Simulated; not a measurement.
**LiNbO₃: single-point calculation**

LiNbO₃ (R3c, 10 atoms in the cell), computed with DFT, LDA, plane waves, PAW, PAW set soft_1, no spin polarisation.

The structure derives from an entry of the Crystallography Open Database. Some settings of this run were made unusual or wrong on purpose. Figures and captions count atoms from 1; the log counts them from 0 in places.

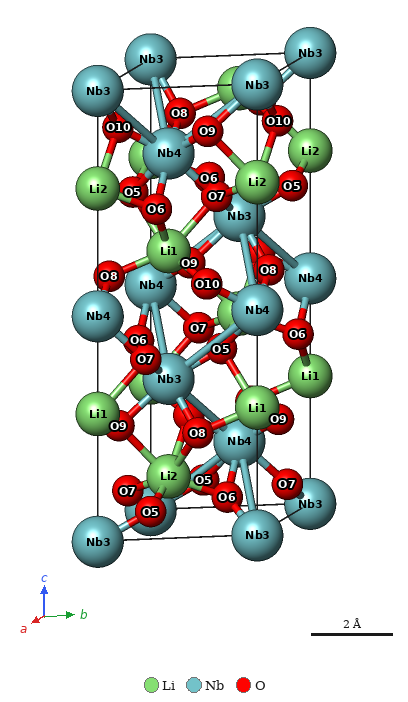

**Figure 1.** The structure (ball-and-stick view of the cell 3 times as large as that of the calculation, set on its symmetry axes, seen slightly off an axis; atoms are numbered from 1 in the order of the input).

Input:
```yaml
crystal:
  lattice:
    - [2.01544351, 1.16361685, 3.8089195]
    - [-2.01544351, 1.16361685, 3.8089195]
    - [0.0, -2.3272337, 3.8089195]
  atoms:
    - { symbol: Li, position: [0.2820532489, 0.2820532489, 0.2820532489] }
    - { symbol: Li, position: [0.7820532489, 0.7820532489, 0.7820532489] }
    - { symbol: Nb, position: [0.998542538, 0.998542538, 0.998542538] }
    - { symbol: Nb, position: [0.498542538, 0.498542538, 0.498542538] }
    - { symbol: O, position: [0.1062571809, 0.3667678423, 0.71804919] }
    - { symbol: O, position: [0.71804919, 0.1062571809, 0.3667678423] }
    - { symbol: O, position: [0.3667678423, 0.71804919, 0.1062571809] }
    - { symbol: O, position: [0.21804919, 0.8667678423, 0.6062571809] }
    - { symbol: O, position: [0.8667678423, 0.6062571809, 0.21804919] }
    - { symbol: O, position: [0.6062571809, 0.21804919, 0.8667678423] }
basis:
  ecutwfc: 520.0
kpoints:
  mp_grid: { grid: [6, 6, 6] }
hamiltonian:
  xc: lda
  pseudopotentials: { kind: paw, paw: { folder: soft_1 } }
scf:
  occupations: { method: gaussian, width: 0.05 }
  max_iter: 75
output:
  forces: true
  eigenvalues: true
  stress: true
```

Run as:
```bash
dft run input.yaml --threads 4 --pin off --max-ram 8192MiB --backend cpu --events-out ev --progress --plain --runs-dir out
```

What the program printed:
```
Warning: [file] the record states the generating functional pbe (its physics header spells it `PBE`), which answers neither for hamiltonian.xc's functional nor for the lda family's — results may be inconsistent (PPs are generated against a specific XC)
Warning: [file] the record states the generating functional pbe (its physics header spells it `PBE`), which answers neither for hamiltonian.xc's functional nor for the lda family's — results may be inconsistent (PPs are generated against a specific XC)
Warning: [file] the record states the generating functional pbe (its physics header spells it `PBE`), which answers neither for hamiltonian.xc's functional nor for the lda family's — results may be inconsistent (PPs are generated against a specific XC)
Engine: dft, aarch64-unknown-linux-gnu
Pseudopotentials: kind: paw
Pseudopotential: Li, paw, valence charge 3, recommended cutoff 420 eV (normal), [file]
Pseudopotential: Nb, paw, valence charge 13, recommended cutoff 420 eV (normal), [file]
Pseudopotential: O, paw, valence charge 6, recommended cutoff 420 eV (normal), [file]
Functional definition: SPW92
  exchange = slater_x
  correlation = pw_c
Crystal: 10 atoms, lattice volume = 53.596 Å³
Basis set: ecut = 520 eV, 1437 PW (Γ)
Bands: 44, of which v1, the nominal top of the filled ones, is band 34 counted from 1 (33 counted from 0)
Symmetry: 6 space group operations
Space group: R3c (ITA 161), of the structure as read, at distance tolerance 3.8e-5 Å
k-points: 32 of 216 (time reversal used)
Non-local potential: Li, projectors of the file, l = 0: 3, l = 1: 2, l = 2: 1
Non-local potential: Nb, projectors of the file, l = 0: 3, l = 1: 2, l = 2: 2, l = 3: 1
Non-local potential: O, projectors of the file, l = 0: 2, l = 1: 2, l = 2: 1
PAW form: soft (Blöchl's): semilocal exchange-correlation on the pseudo side does not see the compensation charge
PAW frozen core: Nb, regenerated for the run's functional, and the local potential with it (the file was generated under x = pbe(κ = 0.804, μ = 0.2195149727645171), c = pbe(β = 0.06672455060314922))
PAW frozen core: O, regenerated for the run's functional, and the local potential with it (the file was generated under x = pbe(κ = 0.804, μ = 0.2195149727645171), c = pbe(β = 0.06672455060314922))
PAW one-centre angular grid: Li, 110 points (default); XC on 64 Gauss nodes
PAW one-centre angular grid: Nb, 590 points (default); XC on 64 Gauss nodes
PAW one-centre angular grid: O, 110 points (default); XC on 64 Gauss nodes
Initial density: superposition of atomic densities (chi_scale 0.1, normalization cell, long waves kept (reshape's long-wave potential 0.00 eV rms))
Initial wavefunctions: pseudopotential atomic-orbital guess
Functional: x = slater, c = lda
SCF iter   1: F=—  HF=-12590.345921 eV  |F-HF|=—  |Δ(HF+E_count)|=         —  Δρ=2.55e-1  dr2=1.98e1  ethr=3.10e-3  ⟨swp⟩=7.3  Hψ=6381  notcnv=0  defer=21
preconditioner: auto → none  [insulator: Δε(μ)=5.295 eV  Ē_g=23.516 eV  σ=0.050 eV  W_gap=1.00  n_scr=14 (ndim 8)  ℏωp=39.3 eV  f_vac=0.000  D(μ)=0.00/eV (n_scr^D=0)  ε∞_Penn≈3.8]
SCF iter   2: F=—  HF=-12583.899465 eV  |F-HF|=—  |Δ(HF+E_count)|=    6.45e0  Δρ=5.54e-2  dr2=6.70e-1  ethr=3.10e-3  ⟨swp⟩=3.8  Hψ=3721  notcnv=0  defer=107
SCF iter   3: F=—  HF=-12583.844772 eV  |F-HF|=—  |Δ(HF+E_count)|=   5.47e-2  Δρ=1.85e-2  dr2=6.35e-2  ethr=9.85e-4  ⟨swp⟩=2.8  Hψ=2367  notcnv=0  defer=107
SCF iter   4: F=—  HF=-12583.857336 eV  |F-HF|=—  |Δ(HF+E_count)|=   1.26e-2  Δρ=1.27e-3  dr2=2.61e-4  ethr=9.34e-5  ⟨swp⟩=2.9  Hψ=2543  notcnv=0  defer=107
SCF iter   5: F=—  HF=-12583.857432 eV  |F-HF|=—  |Δ(HF+E_count)|=   9.63e-5  Δρ=1.68e-4  dr2=7.57e-6  ethr=3.84e-7  ⟨swp⟩=2.0  Hψ=2379  notcnv=0  defer=43
automatic band count: iteration 5 solves 42 bands in place of 44: the levels show a gap, and the empty bands left out lie too high to hold charge; the band table lists the bands solved (type scf.n_extra_bands for more)
SCF iter   6: F=—  HF=-12583.857430 eV  |F-HF|=—  |Δ(HF+E_count)|=   1.57e-6  Δρ=4.71e-5  dr2=1.01e-6  ethr=1.11e-8  ⟨swp⟩=2.0  Hψ=2298  notcnv=0  defer=43
SCF iter   7: F=-12583.857430 eV  HF=-12583.857430 eV  |F-HF|=7.87e-9  |Δ(HF+E_count)|=   4.04e-7  Δρ=9.41e-6  dr2=1.61e-8  ethr=1.47e-10  ⟨swp⟩=10.4  Hψ=7067  notcnv=0
SCF 1 converged in 7 iterations: F = -12583.857430 eV  dr2 = 1.61e-8
  greatest PAW one-centre occupation: 1.006 electrons in one spin orbital (limit 2), on the Nb atom at site 3 (counted from 0), in its partial waves of l = 1
```

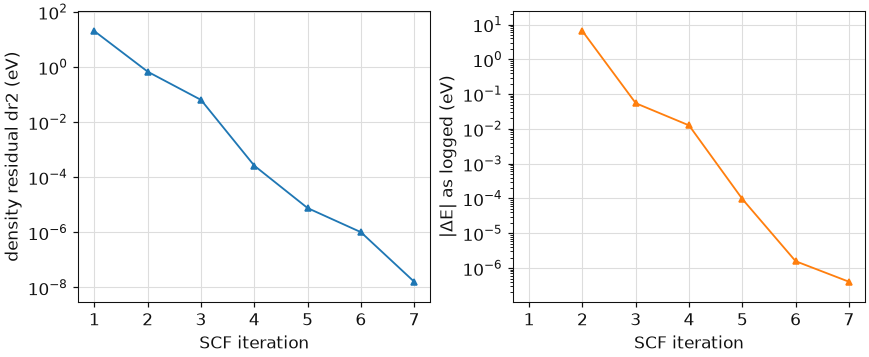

**Figure 2.** Convergence of the self-consistent field: density residual dr2 and size of the energy change against the SCF iteration. The residual falls at every step.

```
SCF converged after 7 iterations
Free energy (F): -12583.857430 eV
Harris-Foulkes:  -12583.857430 eV  (|F-HF|=7.87e-9)
Internal energy: -12583.857430 eV  (E = F + TS)
E sigma→0 (E₀):  -12583.857430 eV
Fermi energy:    23.525811 eV
--- Per-component energies (eV) ---
  E_band       = 248.061535
  E_kinetic    = 2043.213867
  E_local      = -2785.265453  (includes V_loc(G=0)·N_el)
  E_nonlocal   = 525.242862
  E_hartree    = 1052.233524
  E_xc         = -825.773635
  E_vxc        = -1040.126005  (∫ρ·V_xc dr)
  E_paw        = -6944.749333  (= ΣΔE_a)
  E_vpaw       = -599.474023  (= ΣTr[D̂ρ^β])
  E_aug_tail   = 0.001537  (compensation charges beyond the density's cutoff)
  E_ewald      = -5650.193714
  E_core_change = 1.432916  (= ΣΔE_core)
  E_smearing   = -0.000000  (= −TS)
  E_closure    = 0.000000  (closes the sum)
  Σ components = -12583.857430   (vs F -12583.857430, Δ=0.00e0)
--- Forces (eV/Å), atoms counted from 1 ---
  atom   1  Li    -0.00000000     0.00000000     0.78125788
  atom   2  Li     0.00000000     0.00000000     0.78125788
  atom   3  Nb     0.00000000    -0.00000000    -6.95023024
  atom   4  Nb    -0.00000000    -0.00000000    -6.95023024
  atom   5  O    -14.13659983    11.48026899     2.05630564
  atom   6  O     -2.87390467   -17.98278907     2.05630564
  atom   7  O     17.01050450     6.50252008     2.05630564
  atom   8  O    -17.01050450     6.50252008     2.05630564
  atom   9  O     14.13659983    11.48026899     2.05630564
  atom  10  O      2.87390467   -17.98278907     2.05630564
  max |Σ_I F_I| component: 1.11e-4 eV/Å
--- Stress (GPa, compression-positive) ---
      553.367212       0.000000      -0.000000
        0.000000     553.367212      -0.000000
        0.000000      -0.000000     496.894285
  P = ⅓ Tr σ = 534.5429 GPa (5345.429 kbar)
--- Band table (eV; the first three rows and the last of 32) ---
  k-point 0: bands = ["-32.9372", "-32.5292", "-22.5970", "-22.5467", "-12.1687", "-12.1687", "-12.1394", "-10.8022", "-10.8022", "-10.0535", "0.0230", "0.0230", "0.6717", "5.4648", "6.9859", "6.9859", "9.9602", "9.9602", "11.0068", "11.2154", "11.2154", "15.5878", "15.9590", "16.4432", "16.4432", "16.9011", "17.3648", "17.3648", "18.0995", "18.1790", "18.1790", "20.2985", "20.2985", "20.9278", "25.4007", "25.4007", "26.8123", "29.8719", "29.8719", "30.2303", "31.5539", "32.8048"]
  k-point 1: bands = ["-32.9077", "-32.5547", "-22.6035", "-22.5541", "-12.1836", "-12.1038", "-11.9681", "-10.9418", "-10.9316", "-10.2207", "0.3837", "0.4036", "1.0915", "5.2582", "6.2289", "6.6031", "9.7704", "9.8651", "10.3616", "12.5102", "12.6898", "14.9274", "15.3656", "15.6700", "16.2747", "16.7275", "17.2147", "17.3554", "18.0464", "18.2509", "18.5314", "20.3623", "20.5072", "20.8794", "25.4034", "25.5203", "26.9488", "29.4354", "29.9611", "30.0199", "31.6884", "33.1960"]
  k-point 2: bands = ["-32.8287", "-32.6254", "-22.6105", "-22.5754", "-12.0330", "-11.9123", "-11.6347", "-11.2941", "-11.2454", "-10.6463", "1.3969", "1.4289", "2.2190", "4.3382", "4.6335", "5.4592", "10.0581", "10.3887", "10.9364", "13.2473", "13.7297", "13.9338", "14.4329", "14.8133", "16.0860", "16.7689", "17.1962", "17.3672", "17.9420", "18.1262", "18.9725", "20.0546", "20.3845", "20.4801", "25.7971", "25.9280", "27.6126", "28.2132", "29.5677", "29.7776", "31.8981", "32.9996"]
  k-point 31: bands = ["-32.7338", "-32.7338", "-22.5852", "-22.5852", "-11.5733", "-11.5733", "-11.5733", "-11.5733", "-11.2199", "-11.2199", "2.7954", "2.7954", "2.7954", "2.7954", "3.3631", "3.3631", "11.8607", "11.8607", "11.8607", "11.8607", "11.8971", "11.8971", "16.0496", "16.0496", "16.0496", "16.0496", "16.6733", "16.6733", "18.8141", "18.8141", "18.8141", "18.8141", "20.2603", "20.2603", "28.5568", "28.5568", "28.9870", "28.9870", "28.9870", "28.9870", "32.3954", "32.3954"]
```

Outcome:

```tsv
quantity	value
outcome	converged
space group (tolerance 0.01 Å)	R3c (161)
electrons treated	68
free energy	−12583.8574 eV
Fermi energy	23.526 eV
gap on the k-point mesh	3.53 eV
pressure	534.54 GPa
largest force (length of the vector)	18.327 eV/Å
hardware	4 threads of Arm Neoverse V2, 24 GiB of memory available, shared host
wall time	2.5 s (CPU time 9.3 s)
peak memory	0.37 GiB
```

What went wrong:

A setting was made wrong on purpose: a lattice far too small (`crystal.lattice`). The atoms are squeezed together and the pressure is enormous. The program still converged, but the numbers can't be taken as results for the intended system. Warnings of the run: the PAW datasets were made with another functional.
